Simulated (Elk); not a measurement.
# GaAs (F-43m): optical spectra by all-electron TDDFT kernels and BSE

Can a cheap TDDFT kernel stand in for the Bethe-Salpeter equation in GaAs (F-43m)?

Program: Elk 11.2.3 (patched build). Level of theory: PBE with a scissors shift, linear response and BSE, all-electron APW+lo. Results are calculated unless marked as measured.

### 1. The starting structure

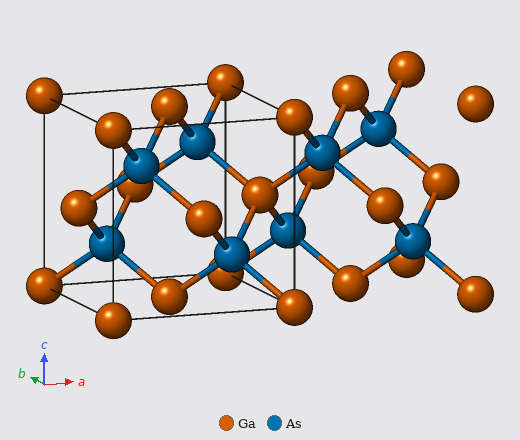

Start, viewed slightly off an axis; gallium orange, arsenic blue. 2×1×1 cells are drawn. This picture shows the conventional cell, with its axes. Bonds to atoms that aren't drawn are left out. Some periodic images of atoms are drawn too.

Structure file:

```cif
data_structure
_symmetry_space_group_name_H-M 'P 1'
_symmetry_Int_Tables_number 1
_cell_length_a 3.9978
_cell_length_b 3.9978
_cell_length_c 3.9978
_cell_angle_alpha 60.000
_cell_angle_beta 60.000
_cell_angle_gamma 60.000
_cell_volume 45.18
loop_
_atom_site_label
_atom_site_type_symbol
_atom_site_fract_x
_atom_site_fract_y
_atom_site_fract_z
_atom_site_occupancy
Ga1 Ga 0.00000 0.00000 0.00000 1
As2 As 0.25000 0.25000 0.25000 1
```

The cell and positions come from the Crystallography Open Database and are kept as given unless a step says otherwise.

### 2. Ground state

File elk.in:

```
tasks
  0

xctype
  20

rgkmax
  8.5

gmaxvr
  18.0

lmaxapw
  10

lmaxo
  8

nxlo
  2

lorbcnd
  .true.

autolinengy
  .true.

tshift
  .false.

ngridk
  6 6 6

swidth
  0.0005

maxscl
  80

sppath
  './'

avec
  0.0000000000 5.3419722954 5.3419722954
  5.3419722954 0.0000000000 5.3419722954
  5.3419722954 5.3419722954 0.0000000000

atoms
  2
  'Ga.in'
  1
  0.0000000000 0.0000000000 0.0000000000
  'As.in'
  1
  0.2500000000 0.2500000000 0.2500000000
```

The run is started by

```bash
> OMP_NUM_THREADS=8 elk > log
```

Numbers of over 12 decimals in the logs are rounded to 6 here.

The program printed:

```text
┌─────────────────────────┐
│ Elk code version 11.2.3 │
└─────────────────────────┘

All units are atomic (Hartree, Bohr, etc.)

┌─────────────────────────────────────────────────┐
│ Ground-state run starting from atomic densities │
└─────────────────────────────────────────────────┘

Lattice vectors :
   0.000000000       5.341972295       5.341972295
   5.341972295       0.000000000       5.341972295
   5.341972295       5.341972295       0.000000000

Reciprocal lattice vectors :
 -0.5880960214      0.5880960214      0.5880960214
  0.5880960214     -0.5880960214      0.5880960214
  0.5880960214      0.5880960214     -0.5880960214

Unit cell volume      :    304.8841798
Brillouin zone volume :   0.8135883391

Muffin-tin inner radius fraction :   0.1000000000E-01

Nuclei treated as point charges

Species : 1 (Ga)
 parameters loaded from : Ga.in
 name : gallium
 nuclear charge    :   -31.00000000
 electronic charge :    31.00000000
 atomic mass :    127097.2539
 muffin-tin radius :    2.288141857
 number of radial points in muffin-tin :    993
 inner part over the whole radius :   0.9935058634E-02
 number on inner part of muffin-tin    :    701
 approximate nuclear radius :   0.7562051033E-04
 number of mesh points to nuclear radius :    340
 atomic positions (lattice), magnetic fields (Cartesian) :
  1 :   0.00000000  0.00000000  0.00000000    0.00000000  0.00000000  0.00000000

Species : 2 (As)
 parameters loaded from : As.in
 name : arsenic
 nuclear charge    :   -33.00000000
 electronic charge :    33.00000000
 atomic mass :    136573.7220
 muffin-tin radius :    2.288141857
 number of radial points in muffin-tin :    993
 inner part over the whole radius :   0.9844053869E-02
 number on inner part of muffin-tin    :    701
 approximate nuclear radius :   0.7712558785E-04
 number of mesh points to nuclear radius :    342
 atomic positions (lattice), magnetic fields (Cartesian) :
  1 :   0.25000000  0.25000000  0.25000000    0.00000000  0.00000000  0.00000000

Total number of atoms per unit cell :    2
Total muffin-tin volume :    100.3615690
 ratio of muffin-tin to unit cell volume :   0.3291793266

Spin treatment :
 spin-unpolarised

Number of Bravais lattice symmetries :   48
Number of crystal symmetries         :   24
Crystal has no inversion symmetry
Complex Hermitian eigensolver will be used

k-point grid :      6     6     6
k-point offset :    0.000000000       0.000000000       0.000000000
k-point set is reduced with full crystal symmetry group
Total number of k-points :       22

Muffin-tin radius times maximum |G+k| :    8.500000000
 using average radius
Maximum |G+k| for APW functions       :    3.714804645
Maximum (1/2)|G+k|²                   :    6.899886777
Maximum |G| for potential and density :    18.00000000
Constant for pseudocharge density :   10
 order of it for each species :   17  17
[...]
core electron kinetic       :      3978.7925124505
 Coulomb                     :     -8340.3310133914
 Coulomb potential           :     -6509.9037714618
 nuclear-nuclear             :     -516.65038847703
 electron-nuclear            :     -9148.0888267323
 Hartree                     :      1324.4082018179
 Madelung                    :     -5085.3791276605
 xc potential                :     -212.83807045301
 exchange                    :     -156.44624979905
 correlation                 :     -3.122958
 electron entropic           :    -0.10211180284027E-11
 total energy                :     -4205.6359953456

Difference between fixed linearisation and Fermi energies (dlefe) :  -0.1805419694

Density of states at Fermi energy :   0.1998537591E-06
 (states/Hartree/unit cell)

Estimated indirect band gap :   0.3182233936E-01
 from k-point 1 to k-point 1
Estimated direct band gap   :   0.3182233936E-01
 at k-point 1

Charges :
 core                        :    36.00000000
 valence                     :    28.00000000
 interstitial                :    3.205405011
 muffin-tins (core leakage)
  species : 1 (Ga)
   atom 1                    :    29.40289037     (  0.1401332392E-02)
  species : 2 (As)
   atom 1                    :    31.39170462     (  0.2839582204E-03)
 total in muffin-tins        :    60.79459499
 total calculated charge     :    63.99837352
 total charge                :    64.00000000
 error                       :   0.1626477679E-02

[... loops left out ...]

┌──────────────────┐
│ Loop number : 15 │
└──────────────────┘

Energies :
 Fermi                       :     0.190099
 sum of occupied eigenvalues :     -2422.1716210417
 electron kinetic            :      4294.6757685559
 core electron kinetic       :      3978.3860185099
 Coulomb                     :     -8340.3255248983
 Coulomb potential           :     -6509.2519542762
 nuclear-nuclear             :     -516.65038847703
 electron-nuclear            :     -9148.5407070067
 Hartree                     :      1324.8655705854
 Madelung                    :     -5085.6995477602
 xc potential                :     -207.59543532141
 exchange                    :     -156.47171291357
 correlation                 :     -3.124126
 electron entropic           :    -0.20661758923913E-11
 total energy                :     -4205.2455950501

Difference between fixed linearisation and Fermi energies (dlefe) :  -0.1830973719

Density of states at Fermi energy :   0.4131451687E-06
 (states/Hartree/unit cell)

Estimated indirect band gap :   0.1899397768E-01
 from k-point 1 to k-point 1
Estimated direct band gap   :   0.1899397768E-01
 at k-point 1

Charges :
 core                        :    36.00000000
 valence                     :    28.00000000
 interstitial                :    3.222421657
 muffin-tins (core leakage)
  species : 1 (Ga)
   atom 1                    :    29.49267280     (  0.1353788051E-02)
  species : 2 (As)
   atom 1                    :    31.28490554     (  0.2834230071E-03)
 total in muffin-tins        :    60.77757834
 total calculated charge     :    63.99842313
 total charge                :    64.00000000
 error                       :   0.1576874129E-02

┌──────────────────────────────┐
│ Self-consistent loop stopped │
└──────────────────────────────┘

Warning : core states of species 1 leak from the muffin-tin :   0.1353788051E-02

Warning : core states of species 2 leak from the muffin-tin :   0.2834230071E-03

Wrote STATE.OUT
```

Run time: 12 s. Hardware: 8 threads of Arm Neoverse V1, shared host; peak memory 0.21 GiB.

Gap 0.52 eV, least direct gap 0.52 eV on this mesh.

### 3. TB09 potential

The TB09 potential is fitted to give wider gaps than a GGA at the cost of a density functional; the difference of the two least direct gaps sets the scissors shift.

elk.in: that of step 2 with these lines changed.

```diff
@@ -4,3 +4,3 @@
 xctype
-  20
+  100 208 12
 
@@ -18,9 +18,3 @@
 
-nxlo
-  2
-
 lorbcnd
-  .true.
-
-autolinengy
   .true.
@@ -37,3 +31,12 @@
 maxscl
-  80
+  35
+
+mixtype
+  3
+
+epspot
+  1.e-5
+
+epsengy
+  1.0
```

The run is started by

```bash
> OMP_NUM_THREADS=8 elk > log
```

The program printed:

```text
┌─────────────────────────┐
│ Elk code version 11.2.3 │
└─────────────────────────┘

All units are atomic (Hartree, Bohr, etc.)

┌─────────────────────────────────────────────────┐
│ Ground-state run starting from atomic densities │
└─────────────────────────────────────────────────┘

Lattice vectors :
   0.000000000       5.341972295       5.341972295
   5.341972295       0.000000000       5.341972295
   5.341972295       5.341972295       0.000000000

Reciprocal lattice vectors :
 -0.5880960214      0.5880960214      0.5880960214
[...]
species : 2 (As)
   atom 1                    :    31.33600932     (  0.2586494457E-03)
 total in muffin-tins        :    60.74814734
 total calculated charge     :    63.99861340
 total charge                :    64.00000000
 error                       :   0.1386595337E-02

Tran-Blaha '09 constant c :    1.230679923

┌──────────────────────────────┐
│ Self-consistent loop stopped │
└──────────────────────────────┘

Warning : core states of species 1 leak from the muffin-tin :   0.1203756601E-02

Warning : core states of species 2 leak from the muffin-tin :   0.2586494457E-03

Wrote STATE.OUT
[key lines of the parts left out:]
total energy                :     -4045.3742349120
```

It took 41 s on 8 threads; peak memory 0.29 GiB.

Gap 1.71 eV, least direct gap 1.71 eV on this mesh. The potential's own target was not met, but the gap had settled. The shift taken is 1.190 eV.

### 4. Shifted mesh for spectra

Spectra converge faster on a mesh shifted off the symmetry points, so the states are solved again there.

elk.in: that of step 3 with these lines changed.

```diff
@@ -4,3 +4,3 @@
 xctype
-  100 208 12
+  20
 
@@ -18,3 +18,9 @@
 
+nxlo
+  2
+
 lorbcnd
+  .true.
+
+autolinengy
   .true.
@@ -25,3 +31,3 @@
 ngridk
-  6 6 6
+  4 4 4
 
@@ -31,12 +37,9 @@
 maxscl
-  35
+  80
 
-mixtype
-  3
+vkloff
+  0.05 0.15 0.25
 
-epspot
-  1.e-5
-
-epsengy
-  1.0
+nempty
+  10
```

The run is started by

```bash
> OMP_NUM_THREADS=8 elk > log
```

The program printed:

```text
┌─────────────────────────┐
│ Elk code version 11.2.3 │
└─────────────────────────┘

All units are atomic (Hartree, Bohr, etc.)

┌─────────────────────────────────────────────────┐
│ Ground-state run starting from atomic densities │
└─────────────────────────────────────────────────┘

Lattice vectors :
   0.000000000       5.341972295       5.341972295
   5.341972295       0.000000000       5.341972295
   5.341972295       5.341972295       0.000000000

Reciprocal lattice vectors :
 -0.5880960214      0.5880960214      0.5880960214
[...]
species : 1 (Ga)
   atom 1                    :    29.49272074     (  0.1353763133E-02)
  species : 2 (As)
   atom 1                    :    31.28962386     (  0.2835624622E-03)
 total in muffin-tins        :    60.78234460
 total calculated charge     :    63.99841869
 total charge                :    64.00000000
 error                       :   0.1581309196E-02

┌──────────────────────────────┐
│ Self-consistent loop stopped │
└──────────────────────────────┘

Warning : core states of species 1 leak from the muffin-tin :   0.1353763133E-02

Warning : core states of species 2 leak from the muffin-tin :   0.2835624622E-03

Wrote STATE.OUT
[key lines of the parts left out:]
total energy                :     -4205.2431184476
```

Wall time 25 s (8 threads); peak memory 0.23 GiB; 2.8 min of CPU time.

Gap 1.19 eV, least direct gap 1.19 eV on this mesh.

### 5. Independent particles

The simplest spectrum: a sum over transitions, no local fields.

elk.in: that of step 4 with these lines changed.

```diff
@@ -1,3 +1,4 @@
 tasks
-  0
+  120
+  121
 
@@ -33,8 +34,2 @@
 
-swidth
-  0.0005
-
-maxscl
-  80
-
 vkloff
@@ -44,2 +39,20 @@
   10
+
+swidth
+  0.00551
+
+scissor
+  0.04374
+
+gmaxrf
+  2.5
+
+wplot
+  214 100 0
+  0.0 0.3935
+
+optcomp
+  1 1
+  2 2
+  3 3
```

The run is started by

```bash
> OMP_NUM_THREADS=8 elk > log
```

The program printed:

```text
┌─────────────────────────────────┐
│ Elk code version 11.2.3 started │
└─────────────────────────────────┘

Info(readinput): the functional depends on the density's gradient
 muffin-tin radial points multiplied by    2.00000
 (not where nrmtscf is given)

┌────────────────────┐
│ Current task : 120 │
└────────────────────┘
Info(checkmt): changed muffin-tin radius of species 1 (Ga) from   2.4000 to   2.2881
Info(checkmt): changed muffin-tin radius of species 2 (As) from   2.4000 to   2.2881

Info(genpmat): 1 of 64 k-points
Info(genpmat): 2 of 64 k-points
[... further progress lines ...]

Info(writepmat):
 momentum matrix elements written to file PMAT.OUT

┌────────────────────┐
│ Current task : 121 │
└────────────────────┘
Info(dielectric): 1 of 64 k-points
Info(dielectric): 5 of 64 k-points
[... further progress lines ...]

Info(dielectric):
 dielectric tensor written to EPSILON_ij.OUT
 optical conductivity written to SIGMA_ij.OUT
 for components
  i = 1, j = 1
  i = 2, j = 2
  i = 3, j = 3

┌──────────────────┐
│ Elk code stopped │
└──────────────────┘
```

Wall time 1.5 s (8 threads); peak memory 0.15 GiB; 6.7 s of CPU time.

ε(0) = 14.61, tallest peak 41.1 at 5.45 eV.

### 6. RPA with local fields

Local fields come in through the Hartree kernel.

elk.in: that of step 5 with these lines changed.

```diff
@@ -1,4 +1,3 @@
 tasks
-  120
-  121
+  320
 
@@ -47,3 +46,3 @@
 gmaxrf
-  2.5
+  1.5
 
@@ -57,2 +56,5 @@
   3 3
+
+fxctype
+  1
```

The run is started by

```bash
> OMP_NUM_THREADS=8 elk > log
```

The program printed:

```text
┌─────────────────────────────────┐
│ Elk code version 11.2.3 started │
└─────────────────────────────────┘

Info(readinput): the functional depends on the density's gradient
 muffin-tin radial points multiplied by    2.00000
 (not where nrmtscf is given)

┌────────────────────┐
│ Current task : 320 │
└────────────────────┘
Info(checkmt): changed muffin-tin radius of species 1 (Ga) from   2.4000 to   2.2881
Info(checkmt): changed muffin-tin radius of species 2 (As) from   2.4000 to   2.2881
Info(tddftlr): 1 of 64 k-points
Info(tddftlr): 2 of 64 k-points
[... further progress lines ...]

Info(tddftlr):
 Dielectric tensor written to EPSILON_TDDFT_ij.OUT
 Inverse written to EPSINV_TDDFT_ij.OUT
 Macroscopic part written to EPSM_TDDFT_ij.OUT
 for components
  i = 1, j = 1
  i = 2, j = 2
  i = 3, j = 3

 Faraday angle parameters Δδ and Δβ written to FARADAY.OUT
 MOKE Kerr angle written to KERR_TDDFT.OUT
 Magnetic linear dichroism (MLD) spectrum written to MLD.OUT

 Note that the q-vector is zero and therefore the head of the
 tensor is a 3 × 3 matrix and the wings are 3 × ngrf matrices

┌──────────────────┐
│ Elk code stopped │
└──────────────────┘
```

Wall time 3.2 s (8 threads); peak memory 0.17 GiB.

ε(0) = 14.02, tallest peak 38.5 at 3.55 eV.

### 7. Bootstrap kernel

The bootstrap kernel is long-ranged and tied to the screening, and can bind an exciton.

elk.in: that of step 6 with these lines changed.

```diff
@@ -58,3 +58,3 @@
 fxctype
-  1
+  210
```

The run is started by

```bash
> OMP_NUM_THREADS=8 elk > log
```

The program printed:

```text
┌─────────────────────────────────┐
│ Elk code version 11.2.3 started │
└─────────────────────────────────┘

Info(readinput): the functional depends on the density's gradient
 muffin-tin radial points multiplied by    2.00000
 (not where nrmtscf is given)

┌────────────────────┐
│ Current task : 320 │
└────────────────────┘
Info(checkmt): changed muffin-tin radius of species 1 (Ga) from   2.4000 to   2.2881
Info(checkmt): changed muffin-tin radius of species 2 (As) from   2.4000 to   2.2881
Info(tddftlr): 1 of 64 k-points
Info(tddftlr): 2 of 64 k-points
[...]
Info(tddftlr): done 10 bootstrap iterations
 head of matrix v⁻¹⸍² f_xc v⁻¹⸍² :   0.6331407255E-01
  multiplied by -4π gives α :  -0.7956281008

Info(tddftlr):
 Dielectric tensor written to EPSILON_TDDFT_ij.OUT
 Inverse written to EPSINV_TDDFT_ij.OUT
 Macroscopic part written to EPSM_TDDFT_ij.OUT
 for components
  i = 1, j = 1
  i = 2, j = 2
  i = 3, j = 3

 Faraday angle parameters Δδ and Δβ written to FARADAY.OUT
 MOKE Kerr angle written to KERR_TDDFT.OUT
 Magnetic linear dichroism (MLD) spectrum written to MLD.OUT

 Note that the q-vector is zero and therefore the head of the
 tensor is a 3 × 3 matrix and the wings are 3 × ngrf matrices

┌──────────────────┐
│ Elk code stopped │
└──────────────────┘
```

It took 3.2 s on 8 threads; peak memory 0.17 GiB.

ε(0) = 14.89, tallest peak 42.4 at 3.50 eV.

### 8. Adiabatic LDA kernel

A local kernel lacks the 1/q² term that binds excitons in a solid.

elk.in: that of step 7 with these lines changed.

```diff
@@ -58,3 +58,3 @@
 fxctype
-  210
+  3
```

The run is started by

```bash
> OMP_NUM_THREADS=8 elk > log
```

The program printed:

```text
┌─────────────────────────────────┐
│ Elk code version 11.2.3 started │
└─────────────────────────────────┘

Info(readinput): the functional depends on the density's gradient
 muffin-tin radial points multiplied by    2.00000
 (not where nrmtscf is given)

┌────────────────────┐
│ Current task : 320 │
└────────────────────┘
Info(checkmt): changed muffin-tin radius of species 1 (Ga) from   2.4000 to   2.2881
Info(checkmt): changed muffin-tin radius of species 2 (As) from   2.4000 to   2.2881
Info(tddftlr): 1 of 64 k-points
Info(tddftlr): 2 of 64 k-points
[... further progress lines ...]

Info(tddftlr):
 Dielectric tensor written to EPSILON_TDDFT_ij.OUT
 Inverse written to EPSINV_TDDFT_ij.OUT
 Macroscopic part written to EPSM_TDDFT_ij.OUT
 for components
  i = 1, j = 1
  i = 2, j = 2
  i = 3, j = 3

 Faraday angle parameters Δδ and Δβ written to FARADAY.OUT
 MOKE Kerr angle written to KERR_TDDFT.OUT
 Magnetic linear dichroism (MLD) spectrum written to MLD.OUT

 Note that the q-vector is zero and therefore the head of the
 tensor is a 3 × 3 matrix and the wings are 3 × ngrf matrices

┌──────────────────┐
│ Elk code stopped │
└──────────────────┘
```

The job ended after 4.9 s (8 threads; peak memory 0.17 GiB; 22 s of CPU time).

ε(0) = 14.18, tallest peak 38.3 at 3.55 eV.

### 9. Inverse dielectric matrix

The static inverse dielectric matrix screens the electron-hole attraction in the next steps.

elk.in: that of step 8 with these lines changed.

```diff
@@ -1,3 +1,3 @@
 tasks
-  320
+  180
 
@@ -46,3 +46,3 @@
 gmaxrf
-  1.5
+  2.5
 
@@ -56,5 +56,2 @@
   3 3
-
-fxctype
-  3
```

The run is started by

```bash
> OMP_NUM_THREADS=8 elk > log
```

The program printed:

```text
┌─────────────────────────────────┐
│ Elk code version 11.2.3 started │
└─────────────────────────────────┘

Info(readinput): the functional depends on the density's gradient
 muffin-tin radial points multiplied by    2.00000
 (not where nrmtscf is given)

┌────────────────────┐
│ Current task : 180 │
└────────────────────┘
Info(checkmt): changed muffin-tin radius of species 1 (Ga) from   2.4000 to   2.2881
Info(checkmt): changed muffin-tin radius of species 2 (As) from   2.4000 to   2.2881

Info(epsinv): 1 of 10 q-points
Info(epsinv): 2 of 10 q-points
[... further progress lines ...]

Info(writeepsinv):
 inverse RPA dielectric function, ϵ⁻¹(G,G',q,w), written to EPSINV.OUT

┌──────────────────┐
│ Elk code stopped │
└──────────────────┘
```

Wall time 50 s (8 threads); peak memory 0.17 GiB; 6.3 min of CPU time.

(Continued in part 2 of 2.)

[Paths, hosts, dates, memory and timing lines, banners, echoed tables and standing remarks are left out of the program output.]

[Logs are printed without paths, hosts, clocks, repeated set-up lines and the standing remarks that a program may print on its own settings, such as how far it seeks lower states.]

[Runs of the session that timed out or met a known fault of the program may be left out.]

[Hosts, paths, dates, database ids (printed as entryN), source tags and the programs' standing remarks are cut or masked in the printed files.]
